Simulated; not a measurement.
# EuAl2Ge2: which magnetic order is lowest

Aim: find out whether EuAl2Ge2 carries moments, and which collinear order costs least.

Main program and level: unnamed code; PBEsol with U = 6 eV on Eu f; plane-wave spin-polarised DFT, collinear, default PAW files, self-consistent single point.

Experimental background.

“Anisotropic magnetism and electronic structure of trigonal EuAl2Ge2 single crystals” (2023, arxiv:2301.09613) reports for EuAl2Ge2, trigonal CaAl2Si2-type, by isothermal magnetization (flux-grown single crystal, 2 K): moment (saturation moment per Eu) 7 ± 0.5 μB [field-saturated moment from magnetization, not the zero-field ordered moment].

This is a report of a sequence of runs, with most program output left out.

**1. The structure**

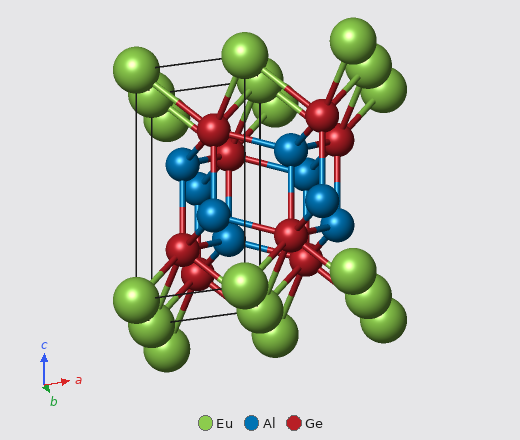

Start, viewed from a free direction; europium green, aluminium blue, germanium red. 2×2×1 cells are drawn. Bonds to atoms that aren't drawn are left out. Some periodic images of atoms are drawn too.

**2. Start 1: ferro +**

A self-consistent run from these starting moments shows which magnetic state they lead to.

All moments start parallel, the simplest order.

The input, input.yaml:

```yaml
crystal:
  lattice:
    - [4.214, 0.0, 0.0]
    - [-2.107, 3.6494310515, 0.0]
    - [0.0, 0.0, 7.32]
  atoms:
    - { symbol: Eu, position: [0.0, 0.0, 0.0], spin: 7.0 }
    - { symbol: Al, position: [0.3333333333, 0.6666666667, 0.6383] }
    - { symbol: Al, position: [0.6666666667, 0.3333333333, 0.3617] }
    - { symbol: Ge, position: [0.3333333333, 0.6666666667, 0.2684] }
    - { symbol: Ge, position: [0.6666666667, 0.3333333333, 0.7316] }
magnetization:
  spin_polarized: true
kpoints:
  mp_grid: { grid: [10, 10, 6] }
hamiltonian:
  xc: pbesol
  hubbard:
    sites: [{ species: Eu, l: f, u_eff: 6.0 }]
    projectors: ortho-atomic
scf:
  occupations: { method: fermi_dirac, width: 0.15 }
  lower_state_search: "off"
checkpoint:
  write: ground.run
  compress: false
  write_wavefunctions: false
  write_every: 100000
output:
  write_density: true
  write_potential: true
  elf: true
  volumetric_format: npy
```

Started as:

```bash
> dft run input.yaml --threads 4 --pin off --max-ram 8192MiB --backend cpu --events-out ev --progress --plain --runs-dir out
```

It took 27 s on 4 threads of Arm Neoverse V1, shared host; peak memory 0.82 GiB.

Site moment by atom:

```csv
atom,site moment (μB)
Eu1,6.90
Al2,-0.01
Al3,-0.01
Ge4,-0.02
Ge5,-0.02
```

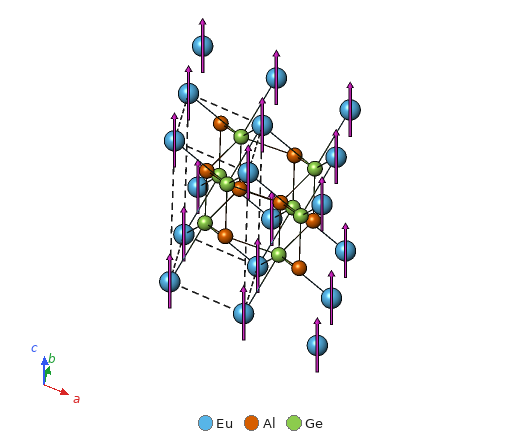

Site moment as arrows, the longest 6.90 μB. Up and down stand for the sign. Arrows give size and sign along the axis of quantisation, drawn up and down the page. Bonds to atoms that aren't drawn are left out. 2×2×1 cells are drawn. Some periodic images of atoms are drawn too.

The run ends ferromagnetic, with moments up to 6.90 μB.

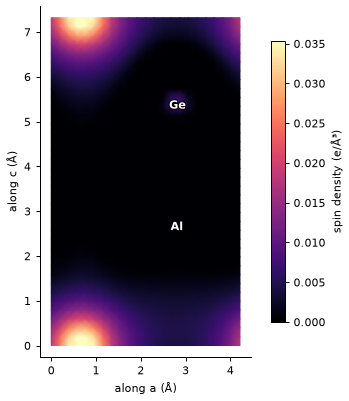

Spin density in the ac plane at fractional y = 0.333, with atoms of Al and Ge within 0.2 Å of it.

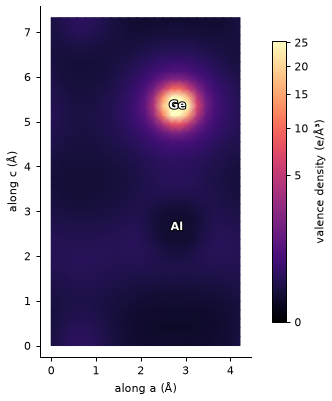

Valence density in the ac plane at fractional y = 0.333, with atoms of Al and Ge within 0.2 Å of it. It is the smooth field of the valence electrons, not physical close to the nuclei. The colour scale is stretched toward low values.

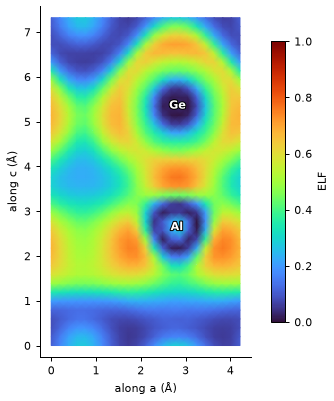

ELF in the ac plane at fractional y = 0.333, with atoms of Al and Ge within 0.2 Å of it. It is the smooth field of the valence electrons, not physical close to the nuclei.

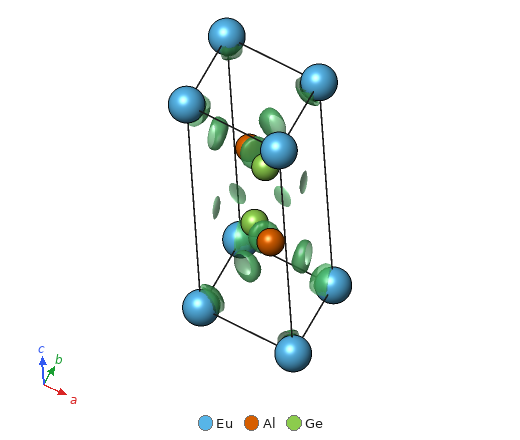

Surface of ELF = 0.78.

**3. Order 2, typed as antiferro q=(0,1/2,0) +−**

Wavevectors q are in fractions of the reciprocal vectors of the first cell as typed.

Opposed moments come next; the k mesh has the same density, so that energies compare.

This order needs a doubled cell of 10 atoms.

input.yaml, the sections that differ from step 2:

```yaml
crystal:
  lattice:
    - [4.214, 0.0, 0.0]
    - [-4.214, 7.298862103, 0.0]
    - [0.0, 0.0, 7.32]
  atoms:
    - { symbol: Eu, position: [0.0, 0.0, 0.0], spin: 7.0 }
    - { symbol: Eu, position: [0.0, 0.5, 0.0], spin: -7.0 }
    - { symbol: Al, position: [0.3333333333, 0.3333333334, 0.6383] }
    - { symbol: Al, position: [0.3333333333, 0.8333333333, 0.6383] }
    - { symbol: Al, position: [0.6666666667, 0.1666666666, 0.3617] }
    - { symbol: Al, position: [0.6666666667, 0.6666666666, 0.3617] }
    - { symbol: Ge, position: [0.3333333333, 0.3333333334, 0.2684] }
    - { symbol: Ge, position: [0.3333333333, 0.8333333333, 0.2684] }
    - { symbol: Ge, position: [0.6666666667, 0.1666666666, 0.7316] }
    - { symbol: Ge, position: [0.6666666667, 0.6666666666, 0.7316] }
kpoints:
  mp_grid: { grid: [10, 5, 6] }
# magnetization, hamiltonian, scf, checkpoint: as in step 2
# output: removed
```

Run time: 2.6 min. Hardware: 4 threads; peak memory 2.7 GiB; 10 min of CPU time.

Site moment by atom:

```
atom  site moment (μB)
 Eu1              6.90
 Eu2             -6.90
 Al3              0.00
 Al4              0.00
 Al5              0.00
 Al6              0.00
 Ge7              0.00
 Ge8              0.00
 Ge9              0.00
Ge10              0.00
```

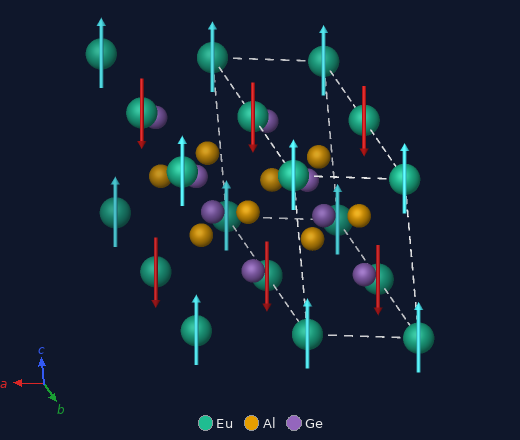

Site moment as arrows, the longest 6.90 μB. Up and down stand for the sign. Arrows give size and sign along the axis of quantisation, drawn up and down the page. The two directions have two colours. 2×1×1 cells are drawn. Some periodic images of atoms are drawn too.

The run ends antiferromagnetic, with moments up to 6.90 μB, 0.479 meV an atom above the first run in free energy.

**4. Energies of the orders**

Lowest of the starts tried; no proof of the ground state. Ranking, by row:

| typed order | final state | order kept | energy over the lowest (meV an atom) | energy (meV a magnetic atom) | largest moment (μB) | net moment (μB a cell) | atoms |
| --- | --- | --- | --- | --- | --- | --- | --- |
| ferro + | ferromagnetic | yes | 0 | 0 | 6.898 | 7.018 | 5 |
| antiferro q=(0,1/2,0) +- | antiferromagnetic | yes | 0.479 | 2.397 | 6.9 | 0 | 10 |

**5. Summary of results**

| Quantity | Value |
| --- | --- |
| lowest state found | ferromagnetic (typed ferro +) |
| largest site moment in that state | 6.90 μB |
| net moment a cell in that state | 7.02 μB |
| next state | antiferromagnetic, 2.40 meV a magnetic atom higher |

In words: Of the runs that finished, the ferromagnetic state from the start «ferro +» lies lowest, with moments up to 6.90 μB, 2.4 meV a magnetic atom below the next, an antiferromagnetic state. The moments on Eu change by no more than 1 % between the orders, so they keep their size. A coupling run on the lowest state with moments reads a negative rotation (-2.7 meV a cell at q = (0.00, 0.00, -0.50) of its cell, a point of a coarse mesh), so another order, collinear or not, may lie lower; for orders in the ranking the self-consistent energies outweigh this reading.

To bear in mind: Only free energies at a smearing of 0.15 eV are compared; with states at the Fermi level the differences shift at zero width. Only 2 distinct collinear end states were compared; further patterns, canted and longer-period orders are not in the ranking. Computed site moments are spin alone, and a bulk measurement is set against the net moment of the parallel state; measured ones hold the orbital part as well. The cell is a database entry; whether it is the phase that this substance takes at low temperature was not checked, so the results belong to this structure alone. The program's own search for lower states was off in the run that this rests on. The 4f shell is half filled, so it carries no orbital moment to first order.

Calculation against experiment:

| quantity | measured | PBEsol with U = 6 eV on Eu f |
| --- | --- | --- |
| moment (net of the parallel state, a Eu) (μB) | 7 | 7.02 (+0.2 %) |

Measured values from arxiv:2301.09613 (2023).

How well it matches: The moment is off by +0.2 %. No cell relaxation is part of this session.

[Logs and program files are shortened in this print: banners, set-up blocks, solver, clock and traceback lines can be left out without a mark of their own.]

[Logs are printed without paths, hosts, clocks, repeated set-up lines and the standing remarks that a program may print on its own settings, such as how far it seeks lower states.]

[Hosts, paths, dates, database ids (printed as entryN), source tags and the programs' standing remarks are cut or masked in the printed files.]

[Where a cell is said to come from a database of computed structures, the database is the Materials Project.]
